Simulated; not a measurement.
# Palladium, fcc under PBE: ground state and equation of state

What does PBE give for palladium in the fcc structure? We relax it, solve it on a dense k-mesh, switch on spin-orbit coupling, then scale the cell to 7 volumes from 88 to 112 % of the relaxed one and try a fit of the equation of state. The k-meshes are 14×14×14 for the relaxation; 22×22×22 for the dense run; 14×14×14 for spin-orbit coupling; 22×22×22 for the volumes. It starts from a deposited cell (COD).

Method: DFT PBE, plane waves (420 eV) with PAW, scalar-relativistic.

### Step 1. The starting structure

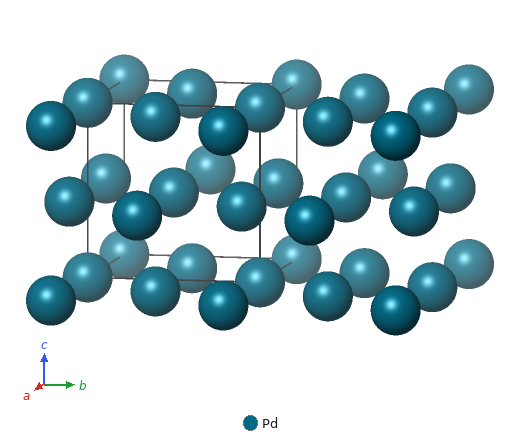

Start, viewed slightly off an axis; palladium blue. 2×2×1 conventional cells are drawn; the run uses a primitive one. Any atoms on the faces are drawn again on the opposite ones.

As a file:

```cif
data_structure
_symmetry_space_group_name_H-M 'P 1'
_symmetry_Int_Tables_number 1
_cell_length_a 2.7505
_cell_length_b 2.7505
_cell_length_c 2.7505
_cell_angle_alpha 60.000
_cell_angle_beta 60.000
_cell_angle_gamma 60.000
_cell_volume 14.71
loop_
_atom_site_label
_atom_site_type_symbol
_atom_site_fract_x
_atom_site_fract_y
_atom_site_fract_z
_atom_site_occupancy
Pd1 Pd 0.00000 0.00000 0.00000 1
```

### Step 2. Geometry optimisation

Input file input.yaml:

```yaml
crystal:
  lattice:
    - [0.0, 1.9449, 1.9449]
    - [1.9449, 0.0, 1.9449]
    - [1.9449, 1.9449, 0.0]
  atoms:
    - { symbol: Pd, position: [0.0, 0.0, 0.0] }
hamiltonian:
  xc: pbe
  pseudopotentials:
    kind: paw
    paw:
      Pd: "pseudopotentials/Pd.paw"
basis:
  ecutwfc: 420
  fft_grid_basis: typed
kpoints:
  mp_grid: { grid: [14, 14, 14], shift: [0, 0, 0] }
magnetization:
  spin_polarized: false
scf:
  occupations: { method: fermi_dirac, width: 0.1 }
relax:
  max_steps: 60
  f_tol: 0.01
  cell: {}
```

Standard output:

```text
Engine: dft, x86_64-unknown-linux-gnu
Pseudopotentials: kind: paw
Pseudopotential: Pd, paw, valence charge 18, recommended cutoff 420 eV (normal), <dir>
Functional definition: PBE
  parameter kappa = 0.804
  parameter beta = 0.06672455060314922
  exchange = pbe_x(kappa = kappa, mu = beta*pi^2/3)
  correlation = pbe_c(beta = beta)
Crystal: 1 atoms, lattice volume = 14.714 Å³
Basis set: ecut = 420 eV, 283 PW (Γ), exchange–correlation on 40×40×40 points (8 copies of the dense FFT grid, shifted against one another)
Bands: 13, of which v1, the nominal top of the filled ones, is band 9 counted from 1 (8 counted from 0)
Symmetry: 48 space group operations
Space group: Fm-3m (ITA 225), of the structure as read, at distance tolerance 2.5e-5 Å
k-points: 104 of 2744
Non-local potential: Pd, projectors of the file, l = 0: 2, l = 1: 2, l = 2: 2, l = 3: 1
PAW form: soft (Blöchl's): semilocal exchange-correlation on the pseudo side does not see the compensation charge
PAW one-centre angular grid: Pd, 590 points (default); XC on 64 Gauss nodes
Initial density: superposition of atomic densities (neutral atoms: chi_scale 0, normalization atom), corrected by the library's trained network
Initial wavefunctions: pseudopotential atomic-orbital guess
Functional: x = pbe(κ = 0.804, μ = 0.2195149727645171), c = pbe(β = 0.06672455060314922)
SCF iter   1: F=—  HF=-6972.865371 eV  |F-HF|=—  |Δ(HF+E_count)|=         —  Δρ=3.52e-3  dr2=1.44e-3  ethr=1.77e-3  ⟨swp⟩=5.0  Hψ=7824  notcnv=0
preconditioner: auto → none  [metal: Δε(μ)=0.026 eV  Ē_g=14.371 eV  σ=0.100 eV  W_gap=0.07  n_scr=8 (ndim 8)  ℏωp=30.6 eV  f_vac=0.000  D(μ)=2.25/eV (n_scr^D=26)  sad-step TF]
SCF iter   2: F=—  HF=-6972.865111 eV  |F-HF|=—  |Δ(HF+E_count)|=   2.59e-4  Δρ=1.41e-3  dr2=1.39e-4  ethr=7.99e-6  ⟨swp⟩=1.2  Hψ=2212  notcnv=0
SCF iter   3: F=—  HF=-6972.865199 eV  |F-HF|=—  |Δ(HF+E_count)|=   8.82e-5  Δρ=4.32e-4  dr2=1.28e-5  ethr=7.74e-7  ⟨swp⟩=1.0  Hψ=1355  notcnv=0
SCF iter   4: F=—  HF=-6972.865207 eV  |F-HF|=—  |Δ(HF+E_count)|=   8.07e-6  Δρ=3.83e-5  dr2=1.30e-7  ethr=7.11e-8  ⟨swp⟩=2.7  Hψ=1954  notcnv=0
iter 5 did not close the SCF: its close was put off for the readings that it lacked (scf_convergence_deferred on its scf_iter line)
SCF iter   5: F=-6972.865207 eV  HF=-6972.865207 eV  |F-HF|=2.63e-10  |Δ(HF+E_count)|=   2.74e-8  Δρ=3.42e-6  dr2=6.06e-10  ethr=7.23e-10  ⟨swp⟩=2.9  Hψ=2363  notcnv=0
SCF iter   6: F=-6972.865207 eV  HF=-6972.865207 eV  |F-HF|=1.09e-11  |Δ(HF+E_count)|=  2.46e-10  Δρ=4.47e-7  dr2=8.98e-12  ethr=3.37e-12  ⟨swp⟩=1.0  Hψ=3782  notcnv=0
SCF 1 converged in 6 iterations: F = -6972.865207 eV  dr2 = 8.98e-12
relax step   1: F+E_penalty+E_count = -6972.86520732 eV  Δ(F+E_penalty+E_count) = +0.000e0 eV  max|allowed force component| = 0.000e0 eV/Å  Δτ_max = 0.0000 Å  P = +8.154 GPa  Ω = 14.714 Å³  (6 SCF iters, dr2 threshold 1.00e-7 eV, accepted)
Crystal: 1 atoms, lattice volume = 15.797 Å³
Basis set: ecut = 420 eV, 331 PW (Γ), exchange–correlation on 40×40×40 points (8 copies of the dense FFT grid, shifted against one another)
Initial density: handed on by an earlier stage of this run
Initial wavefunctions: those handed on with the density
iter 1 solved again at ethr=4.47e-5 eV; its pass at ethr=3.10e-3 eV (dr2=8.04e-3 eV) is discarded
SCF iter   1: F=—  HF=-6972.876589 eV  |F-HF|=—  |Δ(HF+E_count)|=         —  Δρ=7.34e-3  dr2=8.13e-3  ethr=4.47e-5  ⟨swp⟩=1.0  Hψ=9943  notcnv=0
preconditioner: auto → none  [metal: Δε(μ)=0.003 eV  Ē_g=13.663 eV  σ=0.100 eV  W_gap=0.01  n_scr=8 (ndim 8)  ℏωp=29.5 eV  f_vac=0.000  D(μ)=2.36/eV (n_scr^D=26)]
SCF iter   2: F=—  HF=-6972.875461 eV  |F-HF|=—  |Δ(HF+E_count)|=   1.13e-3  Δρ=4.80e-3  dr2=1.85e-3  ethr=4.47e-5  ⟨swp⟩=2.0  Hψ=1857  notcnv=0
SCF iter   3: F=—  HF=-6972.875033 eV  |F-HF|=—  |Δ(HF+E_count)|=   4.28e-4  Δρ=1.76e-3  dr2=2.58e-4  ethr=1.03e-5  ⟨swp⟩=2.2  Hψ=1981  notcnv=0
SCF iter   4: F=—  HF=-6972.875030 eV  |F-HF|=—  |Δ(HF+E_count)|=   2.94e-6  Δρ=3.42e-4  dr2=9.16e-6  ethr=1.43e-6  ⟨swp⟩=1.0  Hψ=1352  notcnv=0
SCF iter   5: F=—  HF=-6972.875025 eV  |F-HF|=—  |Δ(HF+E_count)|=   5.06e-6  Δρ=3.59e-5  dr2=7.67e-8  ethr=5.56e-10  ⟨swp⟩=2.2  Hψ=5054  notcnv=0
SCF iter   6: F=-6972.875025 eV  HF=-6972.875025 eV  |F-HF|=9.09e-13  |Δ(HF+E_count)|=   3.21e-8  Δρ=2.14e-6  dr2=4.83e-10  ethr=4.26e-10  ⟨swp⟩=2.0  Hψ=4497  notcnv=0
SCF 2 converged in 6 iterations: F = -6972.875025 eV  dr2 = 4.83e-10
relax step   2: F+E_penalty+E_count = -6972.87502478 eV  Δ(F+E_penalty+E_count) = -9.817e-3 eV  max|allowed force component| = 0.000e0 eV/Å  Δτ_max = 0.0000 Å  P = -4.189 GPa  Ω = 15.797 Å³  energy of the carried Pulay correction = -4.447e-4 eV  (6 SCF iters, dr2 threshold 1.00e-7 eV, accepted)
Crystal: 1 atoms, lattice volume = 15.412 Å³
Basis set: ecut = 420 eV, 307 PW (Γ), exchange–correlation on 40×40×40 points (8 copies of the dense FFT grid, shifted against one another)
iter 1 solved again at ethr=6.31e-6 eV; its pass at ethr=3.10e-3 eV (dr2=1.14e-3 eV) is discarded
SCF iter   1: F=—  HF=-6972.881056 eV  |F-HF|=—  |Δ(HF+E_count)|=         —  Δρ=2.63e-3  dr2=1.02e-3  ethr=6.31e-6  ⟨swp⟩=1.5  Hψ=9102  notcnv=0
preconditioner: auto → none  [metal: Δε(μ)=0.021 eV  Ē_g=13.867 eV  σ=0.100 eV  W_gap=0.05  n_scr=8 (ndim 8)  ℏωp=29.9 eV  f_vac=0.000  D(μ)=2.33/eV (n_scr^D=26)]
SCF iter   2: F=—  HF=-6972.880906 eV  |F-HF|=—  |Δ(HF+E_count)|=   1.51e-4  Δρ=1.67e-3  dr2=2.19e-4  ethr=5.65e-6  ⟨swp⟩=2.0  Hψ=1862  notcnv=0
SCF iter   3: F=—  HF=-6972.880848 eV  |F-HF|=—  |Δ(HF+E_count)|=   5.80e-5  Δρ=6.09e-4  dr2=2.84e-5  ethr=1.22e-6  ⟨swp⟩=2.2  Hψ=1950  notcnv=0
SCF iter   4: F=—  HF=-6972.880848 eV  |F-HF|=—  |Δ(HF+E_count)|=   6.94e-7  Δρ=1.02e-4  dr2=7.47e-7  ethr=1.58e-7  ⟨swp⟩=1.0  Hψ=1352  notcnv=0
SCF iter   5: F=-6972.880849 eV  HF=-6972.880849 eV  |F-HF|=2.11e-9  |Δ(HF+E_count)|=   1.48e-7  Δρ=1.00e-5  dr2=5.21e-9  ethr=5.56e-10  ⟨swp⟩=4.0  Hψ=4105  notcnv=0
SCF 3 converged in 5 iterations: F = -6972.880849 eV  dr2 = 5.21e-9
relax step   3: F+E_penalty+E_count = -6972.88084864 eV  Δ(F+E_penalty+E_count) = -5.824e-3 eV  max|allowed force component| = 0.000e0 eV/Å  Δτ_max = 0.0000 Å  P = -0.426 GPa  Ω = 15.412 Å³  energy of the carried Pulay correction = -2.903e-4 eV  (5 SCF iters, dr2 threshold 1.00e-7 eV, accepted)
Crystal: 1 atoms, lattice volume = 15.372 Å³
iter 1 solved again at ethr=5.15e-8 eV; its pass at ethr=3.10e-3 eV (dr2=9.27e-6 eV) is discarded
SCF iter   1: F=—  HF=-6972.880920 eV  |F-HF|=—  |Δ(HF+E_count)|=         —  Δρ=2.79e-4  dr2=1.11e-5  ethr=5.15e-8  ⟨swp⟩=2.1  Hψ=8708  notcnv=0
preconditioner: auto → none  [metal: Δε(μ)=0.018 eV  Ē_g=13.904 eV  σ=0.100 eV  W_gap=0.05  n_scr=8 (ndim 8)  ℏωp=29.9 eV  f_vac=0.000  D(μ)=2.33/eV (n_scr^D=26)]
SCF iter   2: F=—  HF=-6972.880919 eV  |F-HF|=—  |Δ(HF+E_count)|=   1.20e-6  Δρ=1.77e-4  dr2=2.37e-6  ethr=5.15e-8  ⟨swp⟩=2.0  Hψ=1868  notcnv=0
SCF iter   3: F=—  HF=-6972.880918 eV  |F-HF|=—  |Δ(HF+E_count)|=   5.52e-7  Δρ=6.62e-5  dr2=3.45e-7  ethr=1.32e-8  ⟨swp⟩=2.2  Hψ=1991  notcnv=0
SCF iter   4: F=-6972.880918 eV  HF=-6972.880918 eV  |F-HF|=9.02e-10  |Δ(HF+E_count)|=   1.42e-9  Δρ=1.35e-5  dr2=1.34e-8  ethr=5.56e-10  ⟨swp⟩=3.2  Hψ=3724  notcnv=0
SCF 4 converged in 4 iterations: F = -6972.880918 eV  dr2 = 1.34e-8
relax step   4: F+E_penalty+E_count = -6972.88091839 eV  Δ(F+E_penalty+E_count) = -6.975e-5 eV  max|allowed force component| = 0.000e0 eV/Å  Δτ_max = 0.0000 Å  P = +0.003 GPa  Ω = 15.372 Å³  energy of the carried Pulay correction = -2.739e-4 eV  (4 SCF iters, dr2 threshold 1.00e-7 eV, accepted)
Initial wavefunctions: pseudopotential atomic-orbital guess (no wavefunctions were taken with the density)
iter 1 solved again at ethr=2.03e-8 eV; its pass at ethr=3.10e-3 eV (dr2=3.66e-6 eV) is discarded
SCF iter   1: F=—  HF=-6972.881054 eV  |F-HF|=—  |Δ(HF+E_count)|=         —  Δρ=4.15e-4  dr2=7.02e-7  ethr=2.03e-8  ⟨swp⟩=2.5  Hψ=10950  notcnv=0
preconditioner: auto → none  [metal: Δε(μ)=0.018 eV  Ē_g=13.904 eV  σ=0.100 eV  W_gap=0.04  n_scr=8 (ndim 8)  ℏωp=29.9 eV  f_vac=0.000  D(μ)=2.33/eV (n_scr^D=26)]
SCF iter   2: F=—  HF=-6972.881110 eV  |F-HF|=—  |Δ(HF+E_count)|=   5.56e-5  Δρ=2.07e-4  dr2=1.82e-7  ethr=3.90e-9  ⟨swp⟩=2.0  Hψ=2044  notcnv=0
SCF iter   3: F=—  HF=-6972.881129 eV  |F-HF|=—  |Δ(HF+E_count)|=   1.96e-5  Δρ=3.55e-5  dr2=1.26e-7  ethr=1.01e-9  ⟨swp⟩=2.0  Hψ=1808  notcnv=0
SCF iter   4: F=—  HF=-6972.881129 eV  |F-HF|=—  |Δ(HF+E_count)|=   1.47e-7  Δρ=6.53e-6  dr2=6.83e-10  ethr=6.98e-10  ⟨swp⟩=2.1  Hψ=1865  notcnv=0
SCF iter   5: F=—  HF=-6972.881129 eV  |F-HF|=—  |Δ(HF+E_count)|=   1.56e-8  Δρ=3.18e-7  dr2=1.42e-11  ethr=3.79e-12  ⟨swp⟩=2.8  Hψ=2484  notcnv=0
SCF iter   6: F=-6972.881129 eV  HF=-6972.881129 eV  |F-HF|=2.73e-12  |Δ(HF+E_count)|=  9.09e-13  Δρ=5.79e-8  dr2=4.39e-14  ethr=1.00e-12  ⟨swp⟩=4.7  Hψ=4780  notcnv=0
SCF 5 converged in 6 iterations: F = -6972.881129 eV  dr2 = 4.39e-14
relax step   5: F+E_penalty+E_count = -6972.88112934 eV  Δ(F+E_penalty+E_count) = -2.110e-4 eV  max|allowed force component| = 0.000e0 eV/Å  Δτ_max = 0.0000 Å  P = -0.022 GPa  Ω = 15.372 Å³  stress off target by 2.16e-2 GPa  SCF on the basis re-selected at this cell (its energy is not comparable with the rows above)  (6 SCF iters)
basis re-selected at this cell: Δ(F+E_penalty+E_count) = -2.110e-4 eV, ΔP = -0.025 GPa vs the last step (what re-selecting the basis moved, of the pressure what is left beyond the Pulay correction that the steps carried, after the strain that the cell walked since its last selection, with what the two solves' SCF thresholds leave and, on support functions, any second-order correction that the steps lacked; it is no measure of the basis error at this ecutwfc). This SCF's stress stands 2.16e-2 GPa from its target on what of the cell is left free (relax.cell.stress_tol is 5.00e-2 GPa) and its largest allowed force component is 0.00e0 eV/Å (relax.f_tol is 1.00e-2 eV/Å): within both
SCF converged after 6 iterations
Free energy (F): -6972.881129 eV
Harris-Foulkes:  -6972.881129 eV  (|F-HF|=2.73e-12)
Internal energy: -6972.809541 eV  (E = F + TS)
E sigma→0 (E₀):  -6972.845335 eV
Entropy (-TS):   -0.071588 eV (-71.588 meV/atom)
Fermi energy:    18.764756 eV
--- Per-component energies (eV) ---
  E_band       = -153.155054
  E_kinetic    = 513.069977
  E_local      = -1806.614841  (includes V_loc(G=0)·N_el)
  E_nonlocal   = 217.231116
  E_hartree    = 731.906037
  E_xc         = -168.439307
  E_vxc        = -211.302821  (∫ρ·V_xc dr)
  E_paw        = -3750.197012  (= ΣΔE_a)
  E_vpaw       = -329.350769  (= ΣTr[D̂ρ^β])
  E_aug_tail   = 0.000204  (compensation charges beyond the density's cutoff)
  E_ewald      = -2709.765716
  E_smearing   = -0.071588  (= −TS)
  E_closure    = -0.000000  (closes the sum)
  Σ components = -6972.881129   (vs F -6972.881129, Δ=0.00e0)
--- Forces (eV/Å), atoms counted from 1 ---
  atom   1  Pd    -0.00000000     0.00000000     0.00000000
  max |Σ_I F_I| component: 6.57e-32 eV/Å
--- Stress (GPa, compression-positive) ---
       -0.021573      -0.000000      -0.000000
       -0.000000      -0.021573      -0.000000
       -0.000000      -0.000000      -0.021573
  P = ⅓ Tr σ = -0.0216 GPa (-0.216 kbar)
--- Relaxed structure (4 steps of the walk, 4 accepted, 1 SCFs on fresh bases) ---
  F+E_penalty+E_count = -6972.88112934 eV   max|allowed force component| = 0.000e0 eV/Å   (the final SCF, on the basis selected at the relaxed cell)
  cell:  # Å, volume = 15.3718 Å³
    - [5.110074244349999e-43, 1.973473732773102, 1.973473732773102]
    - [1.973473732773102, -1.0318128371723643e-33, 1.973473732773102]
    - [1.973473732773102, 1.973473732773102, 9.80859116332401e-34]
  atoms:
    - { symbol: Pd, position: [0.0, 0.0, 0.0] }
```

Run time: 13 s. Hardware: 1 thread of an x86-64 CPU, shared host; peak memory 0.51 GiB.

Step by step:

```
step  energy change (meV/atom)  largest force (eV/Å)  pressure (GPa)  volume (Å³/atom)
   1                      0.00                0.0000            8.15            14.714
   2                     -9.82                0.0000           -4.19            15.797
   3                    -15.64                0.0000           -0.43            15.412
   4                    -15.71                0.0000            0.00            15.372
   5                    -15.92                0.0000           -0.02            15.372
```

Steps that repeat a cell are solved on a basis chosen anew, so their changes of energy are no gain of the relaxation.

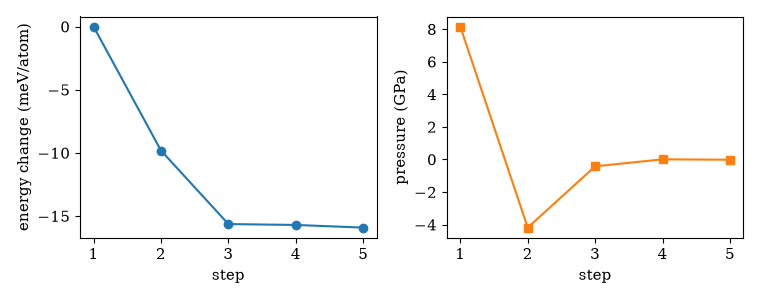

Energy and pressure over the accepted steps.

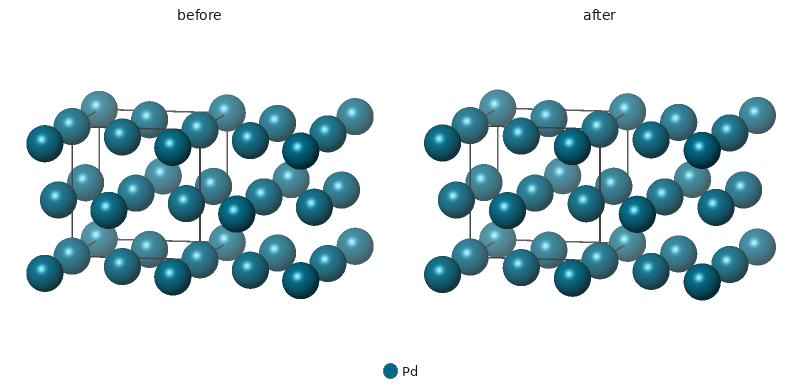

The structure before (left) and after (right), drawn at the same scale. The cells drawn are those of the first picture.

The cell of the run, before and after:

|  | before | after | change |
| --- | --- | --- | --- |
| a (Å) | 2.751 | 2.791 | +1.5 % |
| b (Å) | 2.751 | 2.791 | +1.5 % |
| c (Å) | 2.751 | 2.791 | +1.5 % |
| volume (Å³/atom) | 14.714 | 15.372 | +4.5 % |
| shortest distance (Å) | 2.751 | 2.791 | +1.5 % |
| space group (spins left aside) | Fm-3m | Fm-3m | same |

### Step 3. The energy on a finer k-mesh

Input file input.yaml:

```yaml
crystal:
  lattice:
    - [0.0, 1.9734737328, 1.9734737328]
    - [1.9734737328, 0.0, 1.9734737328]
    - [1.9734737328, 1.9734737328, 0.0]
  atoms:
    - { symbol: Pd, position: [0.0, 0.0, 0.0] }
hamiltonian:
  xc: pbe
  pseudopotentials:
    kind: paw
    paw:
      Pd: "pseudopotentials/Pd.paw"
basis:
  ecutwfc: 420
  fft_grid_basis: typed
kpoints:
  mp_grid: { grid: [22, 22, 22], shift: [0, 0, 0] }
magnetization:
  spin_polarized: false
scf:
  occupations: { method: fermi_dirac, width: 0.1 }
```

Standard output, cut to the lines that bear on the results:

```text
[...]
[... 3 set-up lines as earlier in the session ...]
[...]
Crystal: 1 atoms, lattice volume = 15.372 Å³
Basis set: ecut = 420 eV, 307 PW (Γ)
Bands: 13, of which v1, the nominal top of the filled ones, is band 9 counted from 1 (8 counted from 0)
[... 2 set-up lines as earlier in the session ...]
k-points: 328 of 10648
[...]
SCF iter   1: F=—  HF=-6972.884845 eV  |F-HF|=—  |Δ(HF+E_count)|=         —  Δρ=3.32e-3  dr2=1.13e-3  ethr=1.77e-3  ⟨swp⟩=5.0  Hψ=24753  notcnv=0
[...]
SCF iter   6: F=-6972.884790 eV  HF=-6972.884790 eV  |F-HF|=6.37e-11  |Δ(HF+E_count)|=  2.20e-10  Δρ=1.60e-6  dr2=1.39e-10  ethr=1.67e-11  ⟨swp⟩=1.0  Hψ=9860  notcnv=0
[...]
SCF converged after 6 iterations
Free energy (F): -6972.884790 eV
[...]
E sigma→0 (E₀):  -6972.851319 eV
Entropy (-TS):   -0.066942 eV (-66.942 meV/atom)
Fermi energy:    18.770852 eV
[...]
```

Run time: 4.8 s. Hardware: 1 thread of an x86-64 CPU, shared host; peak memory 0.53 GiB.

### Step 4. Spin-orbit coupling switched on

Edit input.yaml of step 3 so:

```diff
@@ -10,3 +10,3 @@
   pseudopotentials:
-    kind: paw
+    kind: paw_fr
     paw:
@@ -17,5 +17,6 @@
 kpoints:
-  mp_grid: { grid: [22, 22, 22], shift: [0, 0, 0] }
+  mp_grid: { grid: [14, 14, 14], shift: [0, 0, 0] }
 magnetization:
-  spin_polarized: false
+  noncollinear: true
+  spin_orbit: true
 scf:
```

Standard output, cut to the lines that bear on the results:

```text
[...]
Pseudopotentials: kind: paw_fr
Pseudopotential: Pd, paw_fr, valence charge 18, recommended cutoff 420 eV (normal), <dir>
[... 1 set-up line as earlier in the session ...]
[...]
non-collinear run that drives no moment, with spin-orbit: no starting moment large enough to seed its density (crystal.atoms[].spin), no starting occupations that ask for one, no magnetisation constraint and no magnetic field, so the semilocal B_xc is pinned to zero
Crystal: 1 atoms, lattice volume = 15.372 Å³
Basis set: ecut = 420 eV, 307 PW (Γ)
Bands: 26, of which v1, the nominal top of the filled ones, is band 18 counted from 1 (17 counted from 0)
Symmetry: 48 space group operations + 48 with time reversal
Magnetic group: BNS 225.117 (UNI 1619), of the structure as read, at distance tolerance 2.5e-5 Å
k-points: 104 of 2744
Projection manifold: j_resolved (fully-relativistic pseudo-atomic orbitals)
[...]
SCF iter   1: F=—  HF=-6975.899597 eV  |F-HF|=—  |Δ(HF+E_count)|=         —  Δρ=1.53e-1  dr2=3.65e0  dr2_m=0.00e0 (ungated)  ethr=3.10e-3  |M|=0.00e0 ∫|m|=0.00e0 μB  |m|>n=0.0e0 m-floor=0.0e0 τ_xc=0.0e0  β_m=0.30  ⟨swp⟩=6.2  Hψ=6377  notcnv=0  defer=56
[...]
SCF iter   8: F=-6974.951523 eV  HF=-6974.951523 eV  |F-HF|=1.42e-9  |Δ(HF+E_count)|=   1.93e-9  Δρ=5.41e-6  dr2=3.40e-9  dr2_m=0.00e0 (ungated)  ethr=5.56e-10  |M|=0.00e0 ∫|m|=0.00e0 μB  |m|>n=0.0e0 m-floor=0.0e0 τ_xc=0.0e0  ⟨swp⟩=2.0  Hψ=2722  notcnv=0
[...]
SCF converged after 8 iterations
Magnetization: |M| = 0.0000 μB,  M = (+0.0000, +0.0000, +0.0000) μB
Absolute magnetization: 0.0000 μB (∫|m|)
  site 0: m = (+0.0000, +0.0000, +0.0000) μB, |m| = 0.0000 μB  (R = 1.15 Å)
Free energy (F): -6974.951523 eV
[...]
E sigma→0 (E₀):  -6974.916707 eV
Entropy (-TS):   -0.069633 eV (-69.633 meV/atom)
Fermi energy:    18.786902 eV
[...]
```

Run time: 5.4 s. Hardware: 1 thread of an x86-64 CPU, shared host; peak memory 0.48 GiB.

Side by side:

```
                          scalar-relativistic      with spin-orbit coupling
         k-mesh                      22×22×22                      14×14×14
gap on the mesh  none (levels filled in part)  none (levels filled in part)
```

The meshes differ, so small differences between the columns need not come from spin-orbit coupling.

### Step 5. Equation of state: 88 %

Input file input.yaml:

```yaml
crystal:
  lattice:
    - [0.0, 1.8911482461, 1.8911482461]
    - [1.8911482461, 0.0, 1.8911482461]
    - [1.8911482461, 1.8911482461, 0.0]
  atoms:
    - { symbol: Pd, position: [0.0, 0.0, 0.0] }
hamiltonian:
  xc: pbe
  pseudopotentials:
    kind: paw
    paw:
      Pd: "pseudopotentials/Pd.paw"
basis:
  ecutwfc: 420
  fft_grid_basis: typed
kpoints:
  mp_grid: { grid: [22, 22, 22], shift: [0, 0, 0] }
magnetization:
  spin_polarized: false
scf:
  occupations: { method: fermi_dirac, width: 0.1 }
output:
  stress: true
```

Standard output, cut to the lines that bear on the results:

```text
[...]
[... 3 set-up lines as earlier in the session ...]
[...]
Crystal: 1 atoms, lattice volume = 13.527 Å³
Basis set: ecut = 420 eV, 259 PW (Γ)
Bands: 13, of which v1, the nominal top of the filled ones, is band 9 counted from 1 (8 counted from 0)
[... 1 set-up line as earlier in the session ...]
Space group: Fm-3m (ITA 225), of the structure as read, at distance tolerance 2.4e-5 Å
k-points: 328 of 10648
[...]
SCF iter   1: F=—  HF=-6972.735931 eV  |F-HF|=—  |Δ(HF+E_count)|=         —  Δρ=4.45e-3  dr2=2.25e-3  ethr=1.77e-3  ⟨swp⟩=5.0  Hψ=24892  notcnv=0
[...]
SCF iter   6: F=-6972.735501 eV  HF=-6972.735501 eV  |F-HF|=1.82e-12  |Δ(HF+E_count)|=   1.94e-9  Δρ=6.50e-7  dr2=1.70e-11  ethr=9.46e-12  ⟨swp⟩=1.8  Hψ=12888  notcnv=0
[...]
SCF converged after 6 iterations
Free energy (F): -6972.735501 eV
[...]
E sigma→0 (E₀):  -6972.705724 eV
Entropy (-TS):   -0.059555 eV (-59.555 meV/atom)
Fermi energy:    22.268752 eV
[...]
--- Stress (GPa, compression-positive) ---
       29.928274       0.000000      -0.000000
        0.000000      29.928274      -0.000000
       -0.000000       0.000000      29.928274
  P = ⅓ Tr σ = 29.9283 GPa (299.283 kbar)
```

It took 4.4 s on 1 thread of an x86-64 CPU, shared host; peak memory 0.53 GiB.

(Continued in part 2 of 2.)
